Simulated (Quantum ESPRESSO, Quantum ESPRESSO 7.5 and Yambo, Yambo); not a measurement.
**TlBr (Pm-3m): G0W0 on several meshes in Yambo**

Aim: the GW shift of TlBr (Pm-3m) against the k mesh.

Main program and level: Quantum ESPRESSO 7.5 and Yambo 5.3.0; PBE and many-body steps on it, plane waves.

## Step 1: The structure

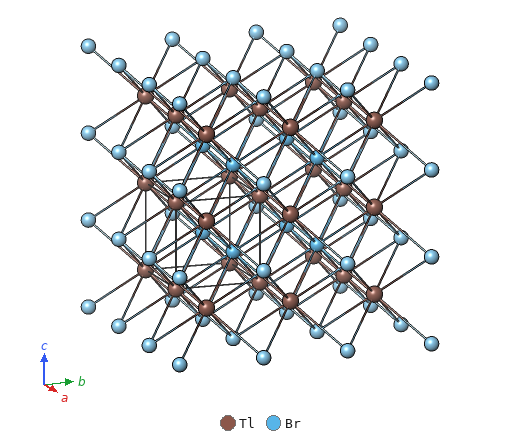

The cell as given, slightly off an axis (thallium brown, bromine blue). 2×2×2 cells are drawn. Some periodic images of atoms are drawn too.

The cell and positions come from the Crystallography Open Database and are kept as given unless a step says otherwise. Spin-orbit coupling is left out unless a step names it.

## Step 2: Empty states on the mesh, 4×4×4 mesh, 414 bands

This step: Quantum ESPRESSO 7.5; DFT, PBE, plane waves, norm-conserving pseudopotentials.

The sums over transitions need many empty states on a uniform mesh; this step solves for them.

File pw.in:

```
&control
  calculation = 'nscf'
  prefix = 'x'
  outdir = 'o'
  pseudo_dir = 'pseudo'
/
&system
  ibrav = 0
  nat = 2
  ntyp = 2
  ecutwfc = 54.0
  nbnd = 414
  force_symmorphic = .true.
/
&electrons
  conv_thr = 1e-9
  electron_maxstep = 80
  diago_full_acc = .true.
  diago_thr_init = 5e-6
/
ATOMIC_SPECIES
  Tl 204.38 Tl.upf
  Br 79.904 Br.upf
CELL_PARAMETERS angstrom
  3.9800000000 0.0000000000 0.0000000000
  0.0000000000 3.9800000000 0.0000000000
  0.0000000000 0.0000000000 3.9800000000
ATOMIC_POSITIONS crystal
  Tl 0.0000000000 0.0000000000 0.0000000000
  Br 0.5000000000 0.5000000000 0.5000000000
K_POINTS automatic
  4 4 4 0 0 0
```

Launch:

```
> OMP_NUM_THREADS=1 mpirun -n 4 pw.x -nk 4 -in pw.in > pw.out
```

What it wrote:

```text
Program PWSCF v.7.5 starts

     This program is part of the open-source Quantum ESPRESSO suite
     for quantum simulation of materials; please cite
         "P. Giannozzi et al., J. Phys.:Condens. Matter 21 395502 (2009);
         "P. Giannozzi et al., J. Phys.:Condens. Matter 29 465901 (2017);
         "P. Giannozzi et al., J. Chem. Phys. 152 154105 (2020);
     in publications or presentations arising from this work. More details at

     Atomic positions and unit cell read from directory:
     o/x.save/

     Message from routine setup:
[...]
57.7697  57.7697  58.2772  59.5565  64.6283  64.8592  65.0582  65.0582
     [... 40 further rows ...]
   190.3901 190.4604 190.9788 192.2717 192.6974 192.6974 193.1131 193.7604
   193.8112 193.8112 196.9290 196.9974 196.9974 197.3478

          k = 0.0000 0.2500 0.2500 (  2848 PWs)   bands (ev):

     [... further k-points ...]

     highest occupied, lowest unoccupied level (ev):     5.3267    7.1899

     XML data file, pseudopotentials, collected wavefunctions

=------------------------------------------------------------------------------=
   JOB DONE.
=------------------------------------------------------------------------------=
```

Wall time 94 s (4 MPI ranks of Arm Neoverse N1, shared host); peak memory 0.67 GiB.

Numbers from this step:

| Item | Value |
| --- | --- |
| gap | 1.863 eV |
| k of the valence top | 0, 0, -0.5 |
| k of the conduction bottom | 0, 0, -0.5 |
| least direct gap | 1.863 eV |
| k points computed | 10 |
| lowest point of the top converged band, above the valence top | 187.2115 eV |

On this mesh the gap is 1.863 eV.

The density comes from a self-consistent run that is not shown.

## Step 3: Conversion and set-up

This step: Yambo 5.3.0; conversion and set-up on PBE, plane waves, norm-conserving pseudopotentials.

The states are converted to the many-body program's format and the q mesh is built.

Launch:

```
> (cd o/x.save; p2y > p2y.log; mv SAVE ../..); yambo > setup.log
```

What it wrote:

```text
 Yambo, version 5.3.0

 [02] CORE Variables Setup
 =========================

  [02.01] Unit cells
  ==================

  Cell kind             :  CUB
  Atoms in the cell     :  Tl  Br
  number of Tl atoms    :  1
  number of Br atoms    :  1

  List of atomic masses
  Mass of Tl    :  204.3800
  Mass of Br    :  79.90400

  List of atomic coordinates    : [cc]
  Tl1       :  0.000000  0.000000  0.000000  order 1
  Br1       :  3.760555  3.760555  3.760555  order 2

  Alat factors          :  7.521110  7.521110  7.521110 [a.u.]
  Direct lattice volume :  425.4473 [a.u.]
[...]
IBZ Q-points                                      :  10
 BZ  Q-points                                      :   64

 K/Q-points units:
 rlu = crystal or reduced units; cc = cartesian coordinates; iku = interal k-units

 Q [ 1]         [rlu]:  0.000000  0.000000  0.000000
 Q [ 2]         [rlu]:  0.000000  0.000000  0.250000
 Q [ 3]         [rlu]:  0.000000  0.000000 -0.500000
[...]
Q [ 8]         [rlu]:  0.250000  0.250000 -0.500000
 Q [ 9]         [rlu]:  0.250000 -0.500000 -0.500000
 Q [10]         [rlu]: -0.500000 -0.500000 -0.500000

  [03.01] X indexes
  =================

   [03.01.01] Sigma indexes
   ========================

 [06] Game Over & Game summary
```

## Step 4: 4×4×4

G0W0 replaces the xc potential by the self-energy, built once from these orbitals. Only a window of levels is corrected, while the sums run over the empty bands that the input names.

This step: G0W0 on PBE, plane waves, norm-conserving pseudopotentials.

File gw2.in:

```
HF_and_locXC
gw0
dyson
ppa
em1d
rim_cut
RandQpts= 1000000
RandGvec= 1 RL
EXXRLvcs= 54 Ry
VXCRLvcs= 216 Ry
Chimod= "HARTREE"
% BndsRnXp
 1 | 175 |
%
NGsBlkXp= 10.5 Ry
% LongDrXp
 1 | 1 | 1 |
%
% GbndRnge
 1 | 175 |
%
DysSolver= "n"
ExtendOut
PPAPntXp= 27.21138 eV
% QPkrange
 3 | 3 | 9 | 12 |
 1 | 1 | 9 | 12 |
%
```

Launch:

```
> OMP_NUM_THREADS=1 mpirun -n 4 yambo -F gw2.in -J gw2 -C gw2 > gw2.log
```

What it wrote:

```text
 Yambo, version 5.3.0

 [02] CORE Variables Setup
 =========================

  [... cell, symmetries and grids as in the set-up ...]

  [02.05] Energies & Occupations
  ==============================

  [X] === General ===
  [X] Electronic Temperature                        :  0.000000  0.000000 [eV K]
  [X] Bosonic    Temperature                        :  0.000000  0.000000 [eV K]
  [X] Finite Temperature mode                       : no
  [X] El. density                                   :  0.31723E+24 [cm-3]
  [X] Fermi Level                                   :  5.326677 [eV]

  [X] === Gaps and Widths ===
  [X] Conduction Band Min                           :  1.863174 [eV]
  [X] Valence Band Max                              :  0.000000 [eV]
  [X] Filled Bands                                  :  10
  [X] Empty Bands                                   :    11   414
  [X] Direct Gap                                    :  1.863174 [eV]
  [X] Direct Gap localized at k                     :  3
  [X] Indirect Gap                                  :  1.863174 [eV]
  [X] Indirect Gap between kpts                     :  3  3
  [X] Last valence band width                       :  1.915183 [eV]
  [X] 1st conduction band width                     :  5.157283 [eV]

 [03] Transferred momenta grid and indexing
 ==========================================

 IBZ Q-points                                      :  10
 BZ  Q-points                                      :   64

 K/Q-points units:
 rlu = crystal or reduced units; cc = cartesian coordinates; iku = interal k-units

 Q [ 1]         [rlu]:  0.000000  0.000000  0.000000
 Q [ 2]         [rlu]:  0.000000  0.000000  0.250000
 Q [ 3]         [rlu]:  0.000000  0.000000 -0.500000
 Q [ 4]         [rlu]:  0.000000  0.250000  0.250000
 Q [ 5]         [rlu]:  0.000000  0.250000 -0.500000
 Q [ 6]         [rlu]:  0.000000 -0.500000 -0.500000
 Q [ 7]         [rlu]:  0.250000  0.250000  0.250000
 Q [ 8]         [rlu]:  0.250000  0.250000 -0.500000
 Q [ 9]         [rlu]:  0.250000 -0.500000 -0.500000
 Q [10]         [rlu]: -0.500000 -0.500000 -0.500000

 [04] Coloumb potential Random Integration (RIM)
 ===============================================

  [04.01] RIM initialization
  ==========================

  * Diagonal components only detected *

  8 x (sBL volume)        :  0.072879 [a.u.]
  sBZ random points       :  1000000
  Points outside the sBZ  :   7992674
  RL volume               :  0.583034 [a.u.]
  Integrated volume       :  0.583568 [a.u.]

  [04.02] RIM integrals
  =====================

  Gamma point sphere radius             :  0.075768 [a.u.]
  Points outside the sphere             :   799758
  [Int_sBZ(q=0) 1/q^2]*(Vol_sBZ)^(-1/3) =:  7.677921
                                 should be <:  7.795600

  Summary of Coulomb integrals for non-metallic bands |Q|[au] RIM/Bare

  Q [1] 0.100000E-4 0.984904 * Q [2] 0.208852 1.050352
  Q [4] 0.295361 1.048056 * Q [7] 0.361742 1.034451
  Q [3] 0.417703 1.019613 * Q [5] 0.467007 1.017752
  Q [8] 0.511580 1.015471 * Q [6] 0.590722 1.012155
  Q [9] 0.626555 1.010963 * Q [10] 0.723483 1.008585

 [WARNING] [Xp] User bands 1-175 break level degeneracy

 [05] Dipoles
 ============

  [05.01] Setup: observables and procedures
  =========================================

 [06] Dynamic Dielectric Matrix (PPA)
 ====================================

 [WR./gw2//ndb.pp]---------------------------------------------------------------
  Brillouin Zone Q/K grids (IBZ/BZ)                :   10   64   10   64
  RL vectors                                       :   3695 [WF]
  Coulomb cutoff potential                         : none
  Electronic Temperature                           :  0.000000 [K]
  Bosonic    Temperature                           :  0.000000 [K]
  PPA    diel. fun.  energies                      : Perdew, Burke & Ernzerhof(X)+Perdew, Burke & Ernzerhof(C)
  wavefunctions                                    : Perdew, Burke & Ernzerhof(X)+Perdew, Burke & Ernzerhof(C)
  Global Gauge                                     : length
  X matrix size                                    :  257
  X band range                                     :    1  175
  X e/h energy range                               : -1.000000 -1.000000 [eV]
  X Time ordering                                  : R
  X Hxc Kernel                                     : HARTREE
  X Drude frequency                                :  0.000000  0.000000
  X poles                                          :  100.0000 [o/o]
  RL vectors in the sum                            :   3695
  [r,Vnl] included                                 : yes
  Field direction                                  :  0.577350E-5  0.577350E-5  0.577350E-5
  BZ energy Double Grid                            : no
  BZ energy DbGd points                            : 0
  BZ Q point size factor                           : -1.000000
  X Optical Averaged directions                    : none

 [07] Local Exchange-Correlation + Non-Local Fock
 ================================================

 [VXC] Plane waves :  22887
 [EXS] Plane waves :  2945

 QP @ state[ 1 ] K range:  1  1
 QP @ state[ 1 ] b range:   9  12
 QP @ state[ 2 ] K range:  3  3
 QP @ state[ 2 ] b range:   9  12

 [xc] Functional : Perdew, Burke & Ernzerhof(X)+Perdew, Burke & Ernzerhof(C)
 [xc] LIBXC used to calculate xc functional
  PP Number of Atomic Species                      :  2
  NLCC RL compoments                               :  22887
  PP Number of Atomic Species                      :  2
  NLCC RL compoments                               :  22887

 [xc] E_xc :  -9.261713 [Ha]
      E_xc :  -18.52343 [Ry]

  Local XC kind (lXC) : Perdew, Burke & Ernzerhof(X)+Perdew, Burke & Ernzerhof(C)
  Non-Local XC kind (nlXC) : Hartree-Fock

  Corrections @ K [1] :  [eV]
 <9|nlXC|9> = -16.00625 -0.48839E-17 <9|lXC|9> = -12.37928 -0.94408E-16
 <10|nlXC|10> = -16.00609  0.71274E-17 <10|lXC|10> = -12.37928  0.000000
 <11|nlXC|11> = -3.671620  0.82725E-18 <11|lXC|11> = -8.095843  0.23602E-16
 <12|nlXC|12> = -3.671620 -0.11257E-17 <12|lXC|12> = -8.095843  0.000000

  Corrections @ K [3] :  [eV]
 <9|nlXC|9> = -16.40698  0.12238E-16 <9|lXC|9> = -13.03932 -0.94408E-16
 <10|nlXC|10> = -15.67724 -0.10554E-16 <10|lXC|10> = -13.33742 -0.70806E-16
 <11|nlXC|11> = -5.861736 -0.79236E-19 <11|lXC|11> = -8.630644  0.47204E-16
 <12|nlXC|12> = -5.882919 -0.86902E-18 <12|lXC|12> = -9.444452 -0.28323E-15

 [08] Dyson equation: Newton solver
 ==================================

  [08.01] G0W0 (W PPA)
  ====================

  [  GW  ] Bands range     :    1  175
  [GW/PPA] G damping       :  0.100000 [eV]

  QP @ state[ 1 ] K range:  1  1
  QP @ state[ 1 ] b range:   9  12
  QP @ state[ 2 ] K range:  3  3
  QP @ state[ 2 ] b range:   9  12

   Sc/G bands                                       :    1  175
   Sc/G damping                                     :  0.100000 ev
   Sc bands terminator                              : no
   Sx RL components                                 :  2945

   QP @ state[ 1 ] K range                          :  1  1
   QP @ state[ 1 ] b range                          :   9  12
   QP @ state[ 2 ] K range                          :  3  3
   QP @ state[ 2 ] b range                          :   9  12
   GF energies kind                                 : Perdew, Burke & Ernzerhof(X)+Perdew, Burke & Ernzerhof(C)
   GF WF`s kind                                     : Perdew, Burke & Ernzerhof(X)+Perdew, Burke & Ernzerhof(C)
   Xs energies kind                                 : Perdew, Burke & Ernzerhof(X)+Perdew, Burke & Ernzerhof(C)
   Xs WF`s kind                                     : Perdew, Burke & Ernzerhof(X)+Perdew, Burke & Ernzerhof(C)

 [11] Game Over & Game summary
```

This step gave:

```
G0W0 gap on the points computed              : 2.844 eV
starting gap on the mesh                     : 1.863 eV
k of the valence top                         : 0, 0, -0.5
k of the conduction bottom                   : 0, 0, -0.5
least direct G0W0 gap on the computed points : 2.844 eV
Z at the valence top                         : 0.8059
Z at the conduction bottom                   : 0.8314
```

The gap on the mesh goes from 1.86 eV to 2.84 eV, a correction of +0.98 eV.

## Step 5: Empty states on the mesh, 2×2×2 mesh, 175 bands

This step: Quantum ESPRESSO 7.5; DFT, PBE, plane waves, norm-conserving pseudopotentials.

Edit pw.in of step 2 so:

```diff
@@ -11,3 +11,3 @@
   ecutwfc = 54.0
-  nbnd = 414
+  nbnd = 175
   force_symmorphic = .true.
@@ -31,2 +31,2 @@
 K_POINTS automatic
-  4 4 4 0 0 0
+  2 2 2 0 0 0
```

Launch:

```
> OMP_NUM_THREADS=1 mpirun -n 4 pw.x -nk 4 -in pw.in > pw.out
```

What it wrote:

```text
[banner, memory and clock lines left out]
Program PWSCF v.7.5 starts

     Atomic positions and unit cell read from directory:
     o/x.save/

     Message from routine setup:
     using ibrav=0 with symmetry is DISCOURAGED, use correct ibrav instead

     G-vector sticks info

     bravais-lattice index     =            0
     lattice parameter (alat)  =       7.5211  a.u.
     unit-cell volume          =     425.4473 (a.u.)^3
     number of atoms/cell      =            2
     number of atomic types    =            2
     number of electrons       =        20.00
[...]
[... 10 further rows ...]
[...]
104.8996 104.9944 104.9944 105.8973 106.0354 106.3026 107.7291

          k = 0.0000-0.5000-0.5000 (  2832 PWs)   bands (ev):

[...]
59.2722  59.8807  59.8807  60.7603  61.8000  61.8000  62.0061  62.6561
     [... 10 further rows ...]
   102.2390 102.7647 102.7647 104.7127 105.1886 105.1886 105.6259 106.3260
   108.0868 108.1886 108.3606 109.0818 109.0818 109.0931 109.0931

          k =-0.5000-0.5000-0.5000 (  2872 PWs)   bands (ev):

     highest occupied, lowest unoccupied level (ev):     5.3267    7.1899

     XML data file, pseudopotentials, collected wavefunctions
```

Run time: 7.9 s. Hardware: 4 MPI ranks; peak memory 0.36 GiB; 31 s of CPU time.

This step gave:

| Item | Value |
| --- | --- |
| gap | 1.863 eV |
| k of the valence top | 0, 0, -0.5 |
| k of the conduction bottom | 0, 0, -0.5 |
| least direct gap | 1.863 eV |
| k points computed | 4 |
| lowest point of the top converged band, above the valence top | 100.3108 eV |

On this mesh the gap is 1.863 eV.

[end of part 1 of 2]

[Paths, hosts, dates, memory and timing lines, banners, echoed tables and standing remarks are left out of the program output.]

[Logs are printed without paths, hosts, clocks, repeated set-up lines and the standing remarks that a program may print on its own settings, such as how far it seeks lower states.]

[Runs of the session that timed out or met a known fault of the program may be left out.]

[Hosts, paths, dates, database ids (printed as entryN), source tags and the programs' standing remarks are cut or masked in the printed files.]
